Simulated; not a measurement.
# Preparing SiC (P6_3mc) as a host crystal

Aim: the runs on the perfect crystal SiC (P6_3mc) that a defect calculation needs first.

Method: plane-wave PAW DFT, r2SCAN; single point of the host's primitive cell on a dense mesh; PAW set soft_1, in the first sound run; inputs show where later runs differ.

### Step 1. The starting structure

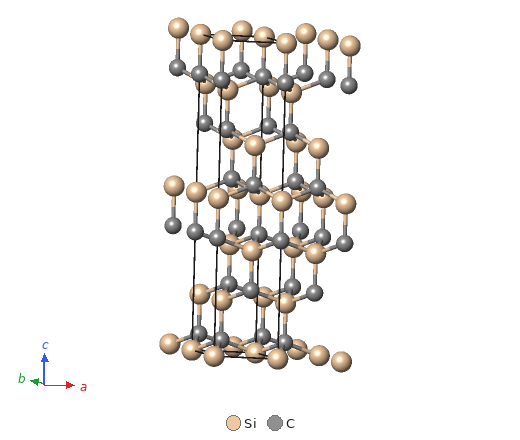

The cell as given, slightly off an axis (silicon light orange, carbon grey). 2×2×1 cells are drawn. Bonds to atoms that aren't drawn are left out. Some periodic images of atoms are drawn too.

### Step 2. Primitive cell on a dense mesh

A dense mesh gives the host's converged energy, against which the supercell's sampling is tested.

dense/input.yaml

```yaml
crystal:
  lattice:
    - [3.1248449507, 0.0, 0.0]
    - [-1.5624224754, 2.7061951102, 0.0]
    - [0.0, 0.0, 15.3344823687]
  atoms:
    - { symbol: Si, position: [0.3333333333, 0.6666666667, 0.8329853991] }
    - { symbol: Si, position: [0.6666666667, 0.3333333333, 0.3329853991] }
    - { symbol: Si, position: [0.6666666667, 0.3333333333, 0.666501017] }
    - { symbol: Si, position: [0.3333333333, 0.6666666667, 0.166501017] }
    - { symbol: Si, position: [0.0, 0.0, 0.4997224787] }
    - { symbol: Si, position: [0.0, 0.0, 0.9997224787] }
    - { symbol: C, position: [0.0, 0.0, 0.8743669375] }
    - { symbol: C, position: [0.0, 0.0, 0.3743669375] }
    - { symbol: C, position: [0.3333333333, 0.6666666667, 0.7079966829] }
    - { symbol: C, position: [0.6666666667, 0.3333333333, 0.2079966829] }
    - { symbol: C, position: [0.6666666667, 0.3333333333, 0.5415284848] }
    - { symbol: C, position: [0.3333333333, 0.6666666667, 0.0415284848] }
basis:
  ecutwfc: 500
  xc_grid: 2
hamiltonian:
  xc: r2scan
  pseudopotentials: { kind: paw, paw: { folder: soft_1 } }
kpoints:
  mp_grid: { grid: [10, 10, 2] }
scf:
  occupations: { method: fermi_dirac, width: 0.01 }
  max_iter: 80
```

Run with:

```sh
$ dft run input.yaml --threads 4 --pin off --max-ram 15073MiB --backend cpu --events-out ev --progress --plain --runs-dir out
```

Numbers of over 12 decimals in the logs are rounded to 6 here.

What it wrote:

```text
Engine: dft, aarch64-unknown-linux-gnu
Pseudopotentials: kind: paw
Pseudopotential: Si, paw, valence charge 4, recommended cutoff 500 eV (meta_gga), soft_1/Si.paw
Pseudopotential: C, paw, valence charge 4, recommended cutoff 500 eV (meta_gga), soft_1/C.paw
Functional definition: r2SCAN
  parameter k0 = 0.174
  parameter k1 = 0.065
  parameter a1 = 4.9479
  exchange = r2scan_x(k0 = k0, k1 = k1, a1 = a1)
  correlation = r2scan_c
Crystal: 12 atoms, lattice volume = 129.675 Å³
Basis set: ecut = 500 eV, 3319 PW (Γ), exchange–correlation on 48×48×240 points (8 copies of the dense FFT grid, shifted against one another)
Bands: 36, of which v1, the nominal top of the filled ones, is band 24 counted from 1 (23 counted from 0)
Symmetry: 12 space group operations
Space group: P63mc (ITA 186), of the structure as read, at distance tolerance 5.1e-5 Å
k-points: 28 of 200
Non-local potential: Si, projectors of the file, l = 0: 2, l = 1: 2, l = 2: 1
Non-local potential: C, projectors of the file, l = 0: 2, l = 1: 2, l = 2: 1
PAW form: soft (Blöchl's): semilocal exchange-correlation on the pseudo side does not see the compensation charge
PAW frozen core: Si, regenerated for the run's functional (the file was generated under x = pbe(κ = 0.804, μ = 0.219515), c = pbe(β = 0.066725))
PAW frozen core: C, regenerated for the run's functional (the file was generated under x = pbe(κ = 0.804, μ = 0.219515), c = pbe(β = 0.066725))
PAW one-centre angular grid: Si, 302 points (default); XC on 160 Gauss nodes
PAW one-centre angular grid: C, 302 points (default); XC on 219 of its mesh's 2255 points in the sphere
Initial density: superposition of atomic densities (chi_scale 0.1, normalization cell, long waves kept (reshape's long-wave potential 0.00 eV rms))
Initial wavefunctions: pseudopotential atomic-orbital guess
Functional: x = r2scan, c = r2scan; τ floored in thin density (d = 2e-4 eV/Å³)
SCF iter   1: F=—  HF=-5353.885526 eV  |F-HF|=—  |Δ(HF+E_count)|=         —  Δρ=1.25e-1  dr2=2.55e1  dr2_τ=2.81e0  ethr=3.10e-3  ⟨swp⟩=7.1  Hψ=5334  notcnv=0  defer=3
preconditioner: auto → none  [insulator: Δε(μ)=3.764 eV  Ē_g=13.165 eV  σ=0.010 eV  W_gap=1.00  n_scr=10 (ndim 8)  ℏωp=22.6 eV  f_vac=0.000  D(μ)=0.00/eV (n_scr^D=0)  ε∞_Penn≈3.9]
SCF iter   2: F=—  HF=-5347.601205 eV  |F-HF|=—  |Δ(HF+E_count)|=    6.28e0  Δρ=4.36e-2  dr2=1.30e0  dr2_τ=5.99e-1  ethr=3.10e-3  ⟨swp⟩=3.9  Hψ=2724  notcnv=0  defer=184
SCF iter   3: F=—  HF=-5347.748311 eV  |F-HF|=—  |Δ(HF+E_count)|=   1.47e-1  Δρ=1.98e-2  dr2=2.69e-1  dr2_τ=7.75e-3  ethr=2.70e-3  ⟨swp⟩=2.6  Hψ=1666  notcnv=0  defer=100
automatic band count: iteration 3 solves 33 bands in place of 36: the levels show a gap, and the empty bands left out lie too high to hold charge; the band table lists the bands solved (type scf.n_extra_bands for more)
SCF iter   4: F=—  HF=-5347.812935 eV  |F-HF|=—  |Δ(HF+E_count)|=   6.46e-2  Δρ=3.45e-3  dr2=1.95e-2  dr2_τ=3.94e-4  ethr=5.61e-4  ⟨swp⟩=3.3  Hψ=1579  notcnv=0  defer=100
SCF iter   5: F=—  HF=-5347.812175 eV  |F-HF|=—  |Δ(HF+E_count)|=   7.60e-4  Δρ=6.29e-4  dr2=5.24e-4  dr2_τ=2.32e-5  ethr=4.07e-5  ⟨swp⟩=3.5  Hψ=1581  notcnv=0  defer=101
SCF iter   6: F=—  HF=-5347.812314 eV  |F-HF|=—  |Δ(HF+E_count)|=   1.38e-4  Δρ=2.28e-4  dr2=3.32e-5  dr2_τ=1.86e-6  ethr=1.09e-6  ⟨swp⟩=2.4  Hψ=1577  notcnv=0  defer=77
automatic band count: iteration 6 solves 32 bands in place of 33: the levels show a gap, and the empty bands left out lie too high to hold charge; the band table lists the bands solved (type scf.n_extra_bands for more)
SCF iter   7: F=—  HF=-5347.812315 eV  |F-HF|=—  |Δ(HF+E_count)|=   1.13e-6  Δρ=4.66e-5  dr2=6.22e-6  dr2_τ=1.59e-7  ethr=6.91e-8  ⟨swp⟩=2.0  Hψ=1551  notcnv=0  defer=77
SCF iter   8: F=—  HF=-5347.812314 eV  |F-HF|=—  |Δ(HF+E_count)|=   3.63e-7  Δρ=1.85e-5  dr2=5.95e-7  dr2_τ=1.65e-8  ethr=1.30e-8  ⟨swp⟩=2.2  Hψ=1365  notcnv=0  defer=77
SCF iter   9: F=-5347.812315 eV  HF=-5347.812315 eV  |F-HF|=7.95e-9  |Δ(HF+E_count)|=   1.27e-8  Δρ=6.77e-6  dr2=3.18e-8  dr2_τ=3.13e-9  ethr=2.70e-10  ⟨swp⟩=3.0  Hψ=2212  notcnv=0
SCF 1 converged in 9 iterations: F = -5347.812315 eV  dr2 = 3.18e-8
  greatest PAW one-centre occupation: 0.654 electrons in one spin orbital (limit 2), on the C atom at site 7 (counted from 0), in its partial waves of l = 0
SCF converged after 9 iterations
Free energy (F): -5347.812315 eV
Harris-Foulkes:  -5347.812315 eV  (|F-HF|=7.95e-9)
Internal energy: -5347.812315 eV  (E = F + TS)
E sigma→0 (E₀):  -5347.812315 eV
Fermi energy:    10.063685 eV
--- Per-component energies (eV) ---
  E_band       = 132.337879
  E_kinetic    = 788.371941
  E_local      = -587.961122  (includes V_loc(G=0)·N_el)
  E_nonlocal   = 261.083639
  E_hartree    = 196.739315
  E_xc         = -603.779063
  E_vxc        = -700.188745  (∫ρ·V_xc dr)
  E_paw        = -3718.386225  (= ΣΔE_a)
  E_vpaw       = -55.077533  (= ΣTr[D̂ρ^β])
  E_aug_tail   = 0.000091  (compensation charges beyond the density's cutoff)
  E_vtau       = 32.631691  (kinetic-family band-sum trace: ∫τ·v_τ [+ j·A + Jᵃ·Aᵃ] dr)
  E_ewald      = -1683.273649
  E_core_change = -0.607242  (= ΣΔE_core)
  E_smearing   = -0.000000  (= −TS)
  E_closure    = -0.000000  (closes the sum)
  Σ components = -5347.812315   (vs F -5347.812315, Δ=0.00e0)
```

Wall time 4.2 s (4 threads of Arm Neoverse V2, shared host); peak memory 0.5 GiB.

In the SCF lines HF is the Harris–Foulkes energy and dr2 the Hartree energy of the density residual, in eV; the loop may stop once dr2 is under the threshold and the program's other checks hold. Hψ counts applications of the Hamiltonian.

### Step 3. Self-consistent run

This step: plane-wave PAW DFT, r2SCAN; single point of the defect-free supercell, a test of its k-points; PAW set soft_1.

System of this step: SiC (P6_3mc). The cell holds 108 atoms: 54 Si and 54 C. Its edges and angles: a = 9.375 Å, b = 9.375 Å, c = 15.334 Å, α = 90.0°, β = 90.0°, γ = 120.0°.

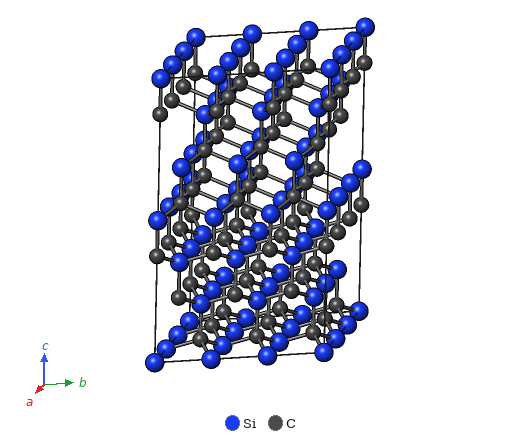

The cell of this step (silicon blue, carbon dark grey). Bonds to atoms that aren't drawn are left out. Some periodic images of atoms are drawn too.

pristine.sampling/input.yaml

```yaml
crystal:
  lattice:
    - [9.3745348521, 0.0, 0.0]
    - [-4.6872674261, 8.1185853306, 0.0]
    - [0.0, 0.0, 15.3344823687]
  atoms:
    - { symbol: Si, position: [0.1111111111, 0.2222222222, 0.8329853991] }
    - { symbol: Si, position: [0.2222222222, 0.1111111111, 0.3329853991] }
    - { symbol: Si, position: [0.2222222222, 0.1111111111, 0.666501017] }
    - { symbol: Si, position: [0.1111111111, 0.2222222222, 0.166501017] }
    - { symbol: Si, position: [0.0, 0.0, 0.4997224787] }
    - { symbol: Si, position: [0.0, 0.0, 0.9997224787] }
    - { symbol: C, position: [0.0, 0.0, 0.8743669375] }
    - { symbol: C, position: [0.0, 0.0, 0.3743669375] }
    - { symbol: C, position: [0.1111111111, 0.2222222222, 0.7079966829] }
    - { symbol: C, position: [0.2222222222, 0.1111111111, 0.2079966829] }
    - { symbol: C, position: [0.2222222222, 0.1111111111, 0.5415284848] }
    - { symbol: C, position: [0.1111111111, 0.2222222222, 0.0415284848] }
    - { symbol: Si, position: [0.1111111111, 0.5555555556, 0.8329853991] }
    - { symbol: Si, position: [0.2222222222, 0.4444444444, 0.3329853991] }
    - { symbol: Si, position: [0.2222222222, 0.4444444444, 0.666501017] }
    - { symbol: Si, position: [0.1111111111, 0.5555555556, 0.166501017] }
    - { symbol: Si, position: [0.0, 0.3333333333, 0.4997224787] }
    - { symbol: Si, position: [0.0, 0.3333333333, 0.9997224787] }
    - { symbol: C, position: [0.0, 0.3333333333, 0.8743669375] }
    - { symbol: C, position: [0.0, 0.3333333333, 0.3743669375] }
    - { symbol: C, position: [0.1111111111, 0.5555555556, 0.7079966829] }
    - { symbol: C, position: [0.2222222222, 0.4444444444, 0.2079966829] }
    - { symbol: C, position: [0.2222222222, 0.4444444444, 0.5415284848] }
    - { symbol: C, position: [0.1111111111, 0.5555555556, 0.0415284848] }
    - { symbol: Si, position: [0.1111111111, 0.8888888889, 0.8329853991] }
    - { symbol: Si, position: [0.2222222222, 0.7777777778, 0.3329853991] }
    - { symbol: Si, position: [0.2222222222, 0.7777777778, 0.666501017] }
    - { symbol: Si, position: [0.1111111111, 0.8888888889, 0.166501017] }
    - { symbol: Si, position: [0.0, 0.6666666667, 0.4997224787] }
    - { symbol: Si, position: [0.0, 0.6666666667, 0.9997224787] }
[... 72 atom lines left out ...]
    - { symbol: C, position: [0.6666666667, 0.6666666667, 0.8743669375] }
    - { symbol: C, position: [0.6666666667, 0.6666666667, 0.3743669375] }
    - { symbol: C, position: [0.7777777778, 0.8888888889, 0.7079966829] }
    - { symbol: C, position: [0.8888888889, 0.7777777778, 0.2079966829] }
    - { symbol: C, position: [0.8888888889, 0.7777777778, 0.5415284848] }
    - { symbol: C, position: [0.7777777778, 0.8888888889, 0.0415284848] }
basis:
  ecutwfc: 500
  xc_grid: 2
hamiltonian:
  xc: r2scan
  pseudopotentials: { kind: paw, paw: { folder: soft_1 } }
kpoints:
  mp_grid: { grid: [1, 1, 1], shift: [0.25, 0.25, 0.25] }
scf:
  occupations: { method: fermi_dirac, width: 0.01 }
  max_iter: 80
```

What it wrote:

```text
[...]
Crystal: 108 atoms, lattice volume = 1167.076 Å³
Basis set: ecut = 500 eV, 29623 PW (Γ), exchange–correlation on 144×144×240 points (8 copies of the dense FFT grid, shifted against one another)
Bands: 324, of which v1, the nominal top of the filled ones, is band 216 counted from 1 (215 counted from 0)
Symmetry: 18 space group operations
k-points: 1
[...]
SCF iter   1: F=—  HF=-48187.911552 eV  |F-HF|=—  |Δ(HF+E_count)|=         —  Δρ=1.24e-1  dr2=2.26e2  dr2_τ=2.48e1  ethr=3.10e-3  ⟨swp⟩=6.0  Hψ=1490  notcnv=0  defer=55
[...]
SCF iter   8: F=-48134.655805 eV  HF=-48134.655805 eV  |F-HF|=2.87e-8  |Δ(HF+E_count)|=   1.40e-6  Δρ=3.36e-6  dr2=9.37e-8  dr2_τ=4.52e-9  ethr=2.31e-10  ⟨swp⟩=2.0  Hψ=691  notcnv=0
SCF 1 converged in 8 iterations: F = -48134.655805 eV  dr2 = 9.37e-8
[...]
SCF converged after 8 iterations
Free energy (F): -48134.655805 eV
[...]
Internal energy: -48134.655805 eV  (E = F + TS)
E sigma→0 (E₀):  -48134.655805 eV
Fermi energy:    10.116039 eV
[...]
```

Elapsed: 21 s, on 4 threads; peak memory 2.8 GiB; 81 s of CPU time.

Numbers from this step:

| Quantity | Value |
| --- | --- |
| energy over dense mesh | -0.04023 eV/atom |

(Continued in part 2 of 3.)

[Logs are printed without paths, hosts, clocks, repeated set-up lines and the standing remarks that a program may print on its own settings, such as how far it seeks lower states.]

[Hosts, paths, dates, database ids (printed as entryN), source tags and the programs' standing remarks are cut or masked in the printed files.]

[Runs of the host that timed out are not shown.]

[For some hosts the program warned that the k-mesh of the response run may be too coarse for force constants and the static dielectric constant; such warnings are not always shown.]
